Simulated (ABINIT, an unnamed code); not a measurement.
# A GW chain in ABINIT: BAs (F-43m), part 2 of 3

Wanted: ground state, empty states, screening and self-energy for BAs (F-43m).

ABINIT 10.8.3.22 (patched build); LDA and many-body steps on it, plane waves. Known limits of the many-body steps: not at the basis limit; exchange with frozen shells missing; no spin-orbit coupling; coarse k mesh.

So far. Step 2 (Ground state): The gap is indirect, with the least direct gap 2.11 eV higher.

**3. Bands along the symmetry lines**

Level of this step: DFT, LDA, plane waves, norm-conserving pseudopotentials (ABINIT).

Levels along a band path, at the cheap level, show where the edges lie and whether the meshes to come will hold them.

Input file run.abi:

```
acell 3*1.0 Angstrom
rprim 
  -0.000000000000 2.388500000000 2.388500000000
  2.388500000000 -0.000000000000 2.388500000000
  2.388500000000 2.388500000000 -0.000000000000
ntypat 2
znucl 5 33
natom 2
typat 1 2
xred 
  0.000000000000 0.000000000000 0.000000000000
  0.250000000000 0.250000000000 0.250000000000
pp_dirpath "pseudos"
pseudos "B.upf, As.upf"
ecut 34
iscf -2
irdden 1
kptopt 0
nkpt 50
kpt 
  0.00000000 0.00000000 0.00000000
  -0.06250000 -0.06250000 0.00000000
  -0.12500000 -0.12500000 0.00000000
  -0.18750000 -0.18750000 0.00000000
  -0.25000000 -0.25000000 0.00000000
  -0.31250000 -0.31250000 0.00000000
  -0.37500000 -0.37500000 0.00000000
  -0.43750000 -0.43750000 0.00000000
  -0.50000000 -0.50000000 0.00000000
  -0.48437500 -0.48437500 0.03125000
  -0.46875000 -0.46875000 0.06250000
  -0.45312500 -0.45312500 0.09375000
  -0.43750000 -0.43750000 0.12500000
  -0.42187500 -0.42187500 0.15625000
  -0.40625000 -0.40625000 0.18750000
  -0.39062500 -0.39062500 0.21875000
  -0.37500000 -0.37500000 0.25000000
  -0.37500000 0.00000000 0.37500000
  -0.32812500 0.00000000 0.32812500
  -0.28125000 0.00000000 0.28125000
  -0.23437500 0.00000000 0.23437500
  -0.18750000 0.00000000 0.18750000
  -0.14062500 0.00000000 0.14062500
  -0.09375000 0.00000000 0.09375000
  -0.04687500 0.00000000 0.04687500
  0.00000000 0.00000000 0.00000000
  0.00000000 0.00000000 0.06250000
  0.00000000 0.00000000 0.12500000
  0.00000000 0.00000000 0.18750000
  0.00000000 0.00000000 0.25000000
  0.00000000 0.00000000 0.31250000
  0.00000000 0.00000000 0.37500000
  0.00000000 0.00000000 0.43750000
  -0.00000000 -0.00000000 0.50000000
  -0.06250000 -0.03125000 0.46875000
  -0.12500000 -0.06250000 0.43750000
  -0.18750000 -0.09375000 0.40625000
  -0.25000000 -0.12500000 0.37500000
  -0.31250000 -0.15625000 0.34375000
  -0.37500000 -0.18750000 0.31250000
  -0.43750000 -0.21875000 0.28125000
  -0.50000000 -0.25000000 0.25000000
  -0.50000000 -0.28125000 0.21875000
  -0.50000000 -0.31250000 0.18750000
  -0.50000000 -0.34375000 0.15625000
  -0.50000000 -0.37500000 0.12500000
  -0.50000000 -0.40625000 0.09375000
  -0.50000000 -0.43750000 0.06250000
  -0.50000000 -0.46875000 0.03125000
  -0.50000000 -0.50000000 0.00000000
istwfk *1
nband 16
nbdbuf 2
tolwfr 1e-08
nstep 40
prtwf 0
prtvol 0
indata_prefix "in"
outdata_prefix "out"
tmpdata_prefix "tmp"
```

On the command line:

```sh
> abinit run.abi > log
```

Numbers of over 12 decimals in the logs are rounded to 6 here.

What it wrote:

```text
.Version 10.8.3.22 of ABINIT. v10.8.2 released Aug 2026.

 Symmetries : space group F-4 3 m (#216); Bravais cF (face-center cubic)
[... echo of the input left out ...]
== DATASET  1 ==================================================================
-   mpi_nproc: 1, omp_nthreads: -1 (-1 if OMP is not activated)

--- !DatasetInfo
iteration_state: {dtset: 1, }
dimensions: {natom: 2, nkpt: 50, mband: 16, nsppol: 1, nspinor: 1, nspden: 1, mpw: 1807, }
cutoff_energies: {ecut:  34.0, pawecutdg:  -1.0, }
electrons: {nelect:   1.80000000E+01, charge:   0.00000000E+00, occopt:   1.00000000E+00, tsmear:   1.00000000E-02, }

 Real(R)+Recip(G) space primitive vectors, cartesian coordinates (Bohr,Bohr^-1):
 R(1)=  0.0000000  4.5136109  4.5136109  G(1)= -0.1107761  0.1107761  0.1107761
 R(2)=  4.5136109  0.0000000  4.5136109  G(2)=  0.1107761 -0.1107761  0.1107761
 R(3)=  4.5136109  4.5136109  0.0000000  G(3)=  0.1107761  0.1107761 -0.1107761
 Unit cell volume ucvol=  1.8390873E+02 bohr^3
 Angles (23,13,12)=  6.00000000E+01  6.00000000E+01  6.00000000E+01 degrees

 getcut: wavevector=  0.0000  0.0000  0.0000  ngfft=  36  36  36
         ecut(hartree)=     34.000   => boxcut(ratio)=   2.14862

--- Pseudopotential description ------------------------------------------------
- B Generated using ONCVPSP code by D. R. Hamann
-  5.00000   3.00000  180309                  znucl, zion, pspdat
12 -1012 1 -1 1498                            pspcod,pspxc,lmax,lloc,mmax
     nproj     2     2     0
  pspatm : epsatm=    3.19369156
         --- l  ekb(1:nproj) -->
             0    8.437831    1.245441
             1   -3.670611   -0.766497
 pspatm: atomic psp has been read  and splines computed

- As Generated using ONCVPSP code by D. R. Hamann
- 33.00000  15.00000  180309                  znucl, zion, pspdat
12 -1012 2 -1 1326                            pspcod,pspxc,lmax,lloc,mmax
     nproj     2     2     2
  pspatm : epsatm=   28.05037194
         --- l  ekb(1:nproj) -->
             0    7.596243    0.856808
[...]
pspatm: atomic psp has been read  and splines computed

--------------------------------------------------------------------------------

================================================================================
 prteigrs : about to open file out_EIG
 Non-SCF case, kpt    1 (  0.00000  0.00000  0.00000), residuals and eigenvalues=
  2.70E-09  4.99E-09  2.57E-09  5.67E-09  9.58E-09  5.51E-09  1.83E-09  3.60E-09
  6.16E-09  2.25E-09  3.33E-09  9.89E-09  2.46E-09  5.12E-09  1.44E-04  3.17E-03
 -1.0868E+00 -1.0868E+00 -1.0868E+00 -1.0860E+00 -1.0860E+00 -3.2904E-01
  2.3668E-01  2.3668E-01  2.3668E-01  3.5665E-01  3.5665E-01  3.5665E-01
  4.0745E-01  5.8131E-01  7.2452E-01  7.2580E-01
 Non-SCF case, kpt    2 ( -0.06250 -0.06250  0.00000), residuals and eigenvalues=
  6.16E-09  1.70E-09  5.37E-09  4.28E-09  2.23E-09  3.96E-09  4.17E-09  3.99E-09
[...]
-1.0866E+00 -1.0865E+00 -1.0865E+00 -1.0858E+00 -1.0857E+00 -3.2591E-01
[...]
4.2183E-01  5.9420E-01  6.6916E-01  7.2889E-01
 Non-SCF case, kpt    3 ( -0.12500 -0.12500  0.00000), residuals and eigenvalues=
[...]
4.4258E-01  6.1212E-01  6.2921E-01  7.3884E-01
[...]
Non-SCF case, kpt   49 ( -0.50000 -0.46875  0.03125), residuals and eigenvalues=
[...]
Non-SCF case, kpt   50 ( -0.50000 -0.50000  0.00000), residuals and eigenvalues=
[...]
-1.0867E+00 -1.0859E+00 -1.0859E+00 -1.0859E+00 -1.0854E+00 -1.7791E-01
 -7.2583E-02  8.7140E-02  8.7140E-02  2.8635E-01  2.8993E-01  6.5043E-01
[...]
--- !ResultsGS
iteration_state: {dtset: 1, }
comment   : Summary of ground state results
lattice_vectors:
- [ -0.0000000,   4.5136109,   4.5136109, ]
- [  4.5136109,  -0.0000000,   4.5136109, ]
- [  4.5136109,   4.5136109,  -0.0000000, ]
lattice_lengths: [   6.38321,    6.38321,    6.38321, ]
lattice_angles: [ 60.000,  60.000,  60.000, ] # degrees, (23, 13, 12)
lattice_volume:   1.8390873E+02
convergence: {deltae:  0.000E+00, res2:  0.000E+00, residm:  9.979E-09, diffor:  0.000E+00, }
etotal    :  -1.08927106E+02
entropy   :   0.00000000E+00
fermie    :   2.36679819E-01
cartesian_stress_tensor: null
pressure_GPa: null
xred      :
- [  0.0000E+00,   0.0000E+00,   0.0000E+00,  B]
- [  2.5000E-01,   2.5000E-01,   2.5000E-01, As]
cartesian_forces: null
force_length_stats: {min: null, max: null, mean: null, }

 Integrated electronic density in atomic spheres:
 ------------------------------------------------
 Atom  Sphere_radius  Integrated_density
[...]
================================================================================

 ----iterations are completed or convergence reached----

 Mean square residual over all n,k,spin=   55.221E-10; max=  99.793E-10
 reduced coordinates (array xred) for    2 atoms
       0.000000000000      0.000000000000      0.000000000000
       0.250000000000      0.250000000000      0.250000000000

 cartesian coordinates (angstrom) at end:
    1      0.000000     0.000000     0.000000
    2      1.194250     1.194250     1.194250
 length scales=  1.889726125908  1.889726125908  1.889726125908 bohr
              =  1.000000000000  1.000000000000  1.000000000000 angstroms
 prteigrs : about to open file out_EIG
 Eigenvalues (hartree) for nkpt=  50  k points:
 kpt#   1, nband= 16, wtk=  1.00000, kpt=  0.0000  0.0000  0.0000 (reduced coord)
[...]
kpt#   2, nband= 16, wtk=  1.00000, kpt= -0.0625 -0.0625  0.0000 (reduced coord)
[...]
kpt#   3, nband= 16, wtk=  1.00000, kpt= -0.1250 -0.1250  0.0000 (reduced coord)
[...]
kpt#  49, nband= 16, wtk=  1.00000, kpt= -0.5000 -0.4687  0.0313 (reduced coord)
[...]
kpt#  50, nband= 16, wtk=  1.00000, kpt= -0.5000 -0.5000  0.0000 (reduced coord)
  -1.08669   -1.08586   -1.08586   -1.08585   -1.08544   -0.17791   -0.07258    0.08714
   0.08714    0.28635    0.28993    0.65043    0.65043    0.70242    0.86480    0.89917

== END DATASET(S) ==============================================================
================================================================================

 -outvars: echo values of variables after computation  --------
            nband          16
             nkpt          50
          spgroup         216
 [... the other variables as echoed above ...]

 Calculation completed.
```

This step gave:

- gap: 1.158 eV
- k of the valence top: 0, 0, 0
- k of the conduction bottom: -0.375, -0.375, 0
- least direct gap: 3.265 eV

The gap is 1.158 eV, as in the run before at this level.

Electronic bands along the path, in eV, zero at the top of the highest filled band:

| point | band 6 | band 7 | band 8 | band 9 | band 10 | band 11 | band 12 | band 13 |
| --- | --- | --- | --- | --- | --- | --- | --- | --- |
| Γ | -15.39 | 0.00 | 0.00 | 0.00 | 3.26 | 3.26 | 3.26 | 4.65 |
| X | -11.28 | -8.42 | -4.07 | -4.07 | 1.35 | 1.45 | 11.26 | 11.26 |
| U | -11.32 | -8.03 | -5.96 | -3.48 | 2.01 | 5.50 | 9.17 | 9.67 |
| jump to K | -11.32 | -8.03 | -5.96 | -3.48 | 2.01 | 5.50 | 9.17 | 9.67 |
| Γ | -15.39 | 0.00 | 0.00 | 0.00 | 3.26 | 3.26 | 3.26 | 4.65 |
| L | -12.55 | -8.74 | -1.81 | -1.81 | 2.68 | 4.78 | 4.78 | 8.75 |
| W | -11.12 | -7.93 | -5.49 | -5.20 | 5.22 | 5.87 | 6.72 | 7.06 |
| X | -11.28 | -8.42 | -4.07 | -4.07 | 1.35 | 1.45 | 11.26 | 11.26 |

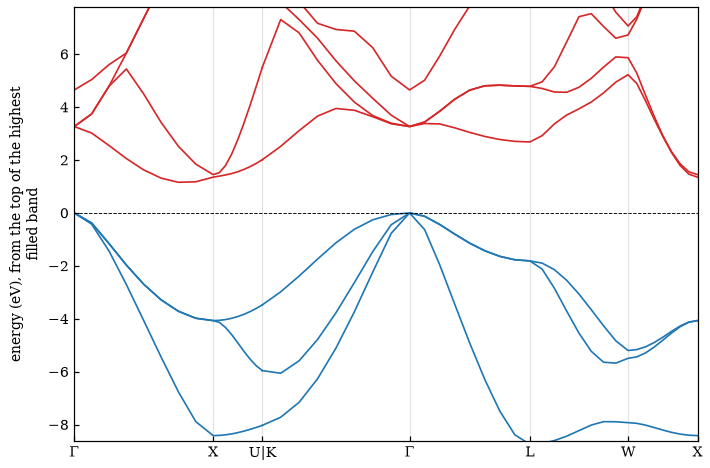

Electronic bands along the path; lines of filled and empty bands in two colours.

**4. Empty states on the mesh, 4×4×4 mesh, 37 bands**

The sums over transitions need many empty states on a uniform mesh; this step solves for them.

Input file run.abi:

```
acell 3*1.0 Angstrom
rprim 
  -0.000000000000 2.388500000000 2.388500000000
  2.388500000000 -0.000000000000 2.388500000000
  2.388500000000 2.388500000000 -0.000000000000
ntypat 2
znucl 5 33
natom 2
typat 1 2
xred 
  0.000000000000 0.000000000000 0.000000000000
  0.250000000000 0.250000000000 0.250000000000
pp_dirpath "pseudos"
pseudos "B.upf, As.upf"
ecut 34
ngkpt 4 4 4
nshiftk 1
shiftk 0 0 0
kptopt 1
chksymbreak 0
iscf -2
irdden 1
istwfk *1
nband 37
nbdbuf 4
tolwfr 1e-09
nstep 60
prtvol 0
indata_prefix "in"
outdata_prefix "out"
tmpdata_prefix "tmp"
```

On the command line:

```sh
> abinit run.abi > log
```

What it wrote:

```text
.Version 10.8.3.22 of ABINIT. v10.8.2 released Aug 2026.

 Symmetries : space group F-4 3 m (#216); Bravais cF (face-center cubic)
[... echo of the input left out ...]
== DATASET  1 ==================================================================
-   mpi_nproc: 1, omp_nthreads: -1 (-1 if OMP is not activated)

--- !DatasetInfo
iteration_state: {dtset: 1, }
dimensions: {natom: 2, nkpt: 8, mband: 37, nsppol: 1, nspinor: 1, nspden: 1, mpw: 1807, }
cutoff_energies: {ecut:  34.0, pawecutdg:  -1.0, }
electrons: {nelect:   1.80000000E+01, charge:   0.00000000E+00, occopt:   1.00000000E+00, tsmear:   1.00000000E-02, }

 Real(R)+Recip(G) space primitive vectors, cartesian coordinates (Bohr,Bohr^-1):
 R(1)=  0.0000000  4.5136109  4.5136109  G(1)= -0.1107761  0.1107761  0.1107761
 R(2)=  4.5136109  0.0000000  4.5136109  G(2)=  0.1107761 -0.1107761  0.1107761
 R(3)=  4.5136109  4.5136109  0.0000000  G(3)=  0.1107761  0.1107761 -0.1107761
 Unit cell volume ucvol=  1.8390873E+02 bohr^3
 Angles (23,13,12)=  6.00000000E+01  6.00000000E+01  6.00000000E+01 degrees

 getcut: wavevector=  0.0000  0.0000  0.0000  ngfft=  36  36  36
         ecut(hartree)=     34.000   => boxcut(ratio)=   2.14862

--- Pseudopotential description ------------------------------------------------
- B Generated using ONCVPSP code by D. R. Hamann
-  5.00000   3.00000  180309                  znucl, zion, pspdat
12 -1012 1 -1 1498                            pspcod,pspxc,lmax,lloc,mmax
     nproj     2     2     0
  pspatm : epsatm=    3.19369156
         --- l  ekb(1:nproj) -->
             0    8.437831    1.245441
             1   -3.670611   -0.766497
 pspatm: atomic psp has been read  and splines computed

- As Generated using ONCVPSP code by D. R. Hamann
- 33.00000  15.00000  180309                  znucl, zion, pspdat
12 -1012 2 -1 1326                            pspcod,pspxc,lmax,lloc,mmax
     nproj     2     2     2
  pspatm : epsatm=   28.05037194
         --- l  ekb(1:nproj) -->
             0    7.596243    0.856808
[...]
pspatm: atomic psp has been read  and splines computed

--------------------------------------------------------------------------------

================================================================================
 prteigrs : about to open file out_EIG
 Non-SCF case, kpt    1 (  0.00000  0.00000  0.00000), residuals and eigenvalues=
  2.91E-10  2.19E-10  5.37E-10  2.85E-10  2.46E-10  1.92E-10  2.72E-10  4.38E-10
  7.54E-10  1.22E-10  2.03E-10  5.40E-10  8.02E-10  2.64E-10  3.55E-10  8.83E-10
  3.93E-10  5.98E-10  7.10E-10  3.41E-10  1.60E-10  5.20E-10  6.88E-10  2.11E-10
[...]
6.34E-10  3.68E-09  1.18E-07  1.11E-05  1.23E-03
 -1.0868E+00 -1.0868E+00 -1.0868E+00 -1.0860E+00 -1.0860E+00 -3.2904E-01
  2.3668E-01  2.3668E-01  2.3668E-01  3.5665E-01  3.5665E-01  3.5665E-01
  4.0745E-01  5.8131E-01  7.2431E-01  7.2431E-01  7.6502E-01  7.6502E-01
  7.6502E-01  9.2344E-01  1.3212E+00  1.3212E+00  1.3212E+00  1.5907E+00
  1.5907E+00  1.5907E+00  1.6253E+00  1.6253E+00  1.6253E+00  1.6472E+00
  1.6472E+00  2.0143E+00  2.0589E+00  2.0589E+00  2.0589E+00  2.2356E+00
  2.2392E+00
 prteigrs : prtvol=0 or 1, do not print more k-points.

--- !ResultsGS
iteration_state: {dtset: 1, }
comment   : Summary of ground state results
lattice_vectors:
- [ -0.0000000,   4.5136109,   4.5136109, ]
- [  4.5136109,  -0.0000000,   4.5136109, ]
- [  4.5136109,   4.5136109,  -0.0000000, ]
lattice_lengths: [   6.38321,    6.38321,    6.38321, ]
lattice_angles: [ 60.000,  60.000,  60.000, ] # degrees, (23, 13, 12)
lattice_volume:   1.8390873E+02
convergence: {deltae:  0.000E+00, res2:  0.000E+00, residm:  9.972E-10, diffor:  0.000E+00, }
etotal    :  -1.08927106E+02
entropy   :   0.00000000E+00
fermie    :   2.36679819E-01
cartesian_stress_tensor: null
pressure_GPa: null
xred      :
- [  0.0000E+00,   0.0000E+00,   0.0000E+00,  B]
- [  2.5000E-01,   2.5000E-01,   2.5000E-01, As]
cartesian_forces: null
force_length_stats: {min: null, max: null, mean: null, }

 Integrated electronic density in atomic spheres:
 ------------------------------------------------
 Atom  Sphere_radius  Integrated_density
[...]
================================================================================

 ----iterations are completed or convergence reached----

 Mean square residual over all n,k,spin=   46.578E-11; max=  99.719E-11
 reduced coordinates (array xred) for    2 atoms
       0.000000000000      0.000000000000      0.000000000000
       0.250000000000      0.250000000000      0.250000000000

 cartesian coordinates (angstrom) at end:
    1      0.000000     0.000000     0.000000
    2      1.194250     1.194250     1.194250
 length scales=  1.889726125908  1.889726125908  1.889726125908 bohr
              =  1.000000000000  1.000000000000  1.000000000000 angstroms
 prteigrs : about to open file out_EIG
 Eigenvalues (hartree) for nkpt=   8  k points:
 kpt#   1, nband= 37, wtk=  0.01563, kpt=  0.0000  0.0000  0.0000 (reduced coord)
[...]
0.76502    0.76502    0.76502    0.92344    1.32116    1.32116    1.32116    1.59066
   1.59066    1.59066    1.62533    1.62533    1.62533    1.64722    1.64722    2.01431
   2.05885    2.05885    2.05885    2.23560    2.23915
 prteigrs : prtvol=0 or 1, do not print more k-points.

== END DATASET(S) ==============================================================
================================================================================

 -outvars: echo values of variables after computation  --------
            nband          37
             nkpt           8
          spgroup         216
 [... the other variables as echoed above ...]

 Calculation completed.
```

This step gave:

```
gap                                                           : 1.352 eV
k of the valence top                                          : 0, 0, 0
k of the conduction bottom                                    : 0.5, 0.5, 0
least direct gap                                              : 3.265 eV
k points computed                                             : 8
lowest point of the top converged band, above the valence top : 37.93 eV
```

On this mesh the gap is 1.352 eV. The earlier step found 1.158 eV, so this mesh misses an edge.

**5. Screening, 4×4×4 mesh, 33 bands, screening to 119.7 eV**

The RPA dielectric matrix is built and inverted for each q.

This step: RPA screening on LDA, plane waves, norm-conserving pseudopotentials.

run.abi: that of step 4 with these lines changed.

```diff
@@ -20,10 +20,11 @@
 chksymbreak 0
-iscf -2
-irdden 1
 istwfk *1
-nband 37
-nbdbuf 4
-tolwfr 1e-09
-nstep 60
-prtvol 0
+occopt 1
+irdwfk 1
+optdriver 3
+nband 33
+ecuteps 4.4
+inclvkb 2
+awtr 1
+symchi 1
 indata_prefix "in"
```

On the command line:

```sh
> abinit run.abi > log
```

What it wrote:

```text
.Version 10.8.3.22 of ABINIT. v10.8.2 released Aug 2026.

 Symmetries : space group F-4 3 m (#216); Bravais cF (face-center cubic)
[... echo of the input left out ...]
== DATASET  1 ==================================================================
-   mpi_nproc: 1, omp_nthreads: -1 (-1 if OMP is not activated)

--- !DatasetInfo
iteration_state: {dtset: 1, }
dimensions: {natom: 2, nkpt: 8, mband: 33, nsppol: 1, nspinor: 1, nspden: 1, mpw: 1807, }
cutoff_energies: {ecut:  34.0, pawecutdg:  -1.0, }
electrons: {nelect:   1.80000000E+01, charge:   0.00000000E+00, occopt:   1.00000000E+00, tsmear:   1.00000000E-02, }

 SCREENING: Calculation of the susceptibility and dielectric matrices

 Based on a program developped by R.W. Godby, V. Olevano, G. Onida, and L. Reining.
 Incorporated in ABINIT by V. Olevano, G.-M. Rignanese, and M. Torrent.
.Using double precision arithmetic ; gwpc =  8

[... cell and pseudopotentials left out ...]
--------------------------------------------------------------------------------

 ==== K-mesh for the wavefunctions ====
 Number of points in the irreducible wedge :     8
[... list of points left out ...]
 Together with 24 symmetry operations and time-reversal symmetry
 yields    64 points in the full Brillouin Zone.

 ==== Q-mesh for the screening function ====
 Number of points in the irreducible wedge :     8
[... list of points left out ...]
 Together with 24 symmetry operations and time-reversal symmetry
 yields    64 points in the full Brillouin Zone.

 setmesh: FFT mesh size selected  =    24x   24x   24
          total number of points  =        13824

 vcoul_init : cutoff-mode = AUXILIARY_FUNCTION
 q-points for optical limit:   1
     1)      0.000010    0.000020    0.000030

- screening: taking advantage of time-reversal symmetry
- Maximum band index for partially occupied states nbvw = 9
- Remaining bands to be divided among processors   nbcw = 24
- Number of bands treated by each node ~24

 Number of electrons calculated from density =   18.0000; Expected =   18.0000
 average of density, n =  0.097875
 r_s =    1.3461
 omega_plasma =   30.1780 [eV]

 calculating chi0 at frequencies [eV] :
  1    0.000000E+00    0.000000E+00
  2    0.000000E+00    3.017802E+01

--------------------------------------------------------------------------------
  q-point number  1        q = ( 0.000000, 0.000000, 0.000000) [r.l.u.]
--------------------------------------------------------------------------------
[... chi0 elements left out ...]
 For q-point:  0.000010 0.000020 0.000030
  dielectric constant =  14.1032
  dielectric constant without local fields =  15.4550

  Average fulfillment of the sum rule on Im[epsilon] for q-point    1 :     36.25  [%]
[... wings left out ...]
  q-point number  2        q = ( 0.250000, 0.000000, 0.000000) [r.l.u.]
--------------------------------------------------------------------------------
[... chi0 elements left out ...]
  Average fulfillment of the sum rule on Im[epsilon] for q-point    2 :     50.74  [%]

 [... 6 further q-points ...]
```

Numbers from this step:

| Item | Value |
| --- | --- |
| ε∞ with local fields, on this mesh, along the program's q direction | 14.10 |
| the same without local fields | 15.46 |
| plasma frequency | 30.18 eV |
| plane waves in the screening matrix | 65 |

Local fields lower ε∞ by 9 %. On a Γ-centred mesh this coarse the value itself is usually too large, while a short band sum pulls it down.

(Part 2 of 3 ends here.)

[Paths, hosts, dates, memory and timing lines, banners, echoed tables and standing remarks are left out of the program output.]

[Logs are printed without paths, hosts, clocks, repeated set-up lines and the standing remarks that a program may print on its own settings, such as how far it seeks lower states.]

[Runs of the session that timed out or met a known fault of the program may be left out.]

[Hosts, paths, dates, database ids (printed as entryN), source tags and the programs' standing remarks are cut or masked in the printed files.]

[G0W0 gaps are taken among the corrected bands and points alone; a level outside them can change the order at an edge.]

[Where the unnamed code stands beside ABINIT at settings called matched, ABINIT's density can come from a denser mesh and the files from another edition; pairs whose starting gaps differed by over 0.03 eV were left out, so agreement reads better than it is.]
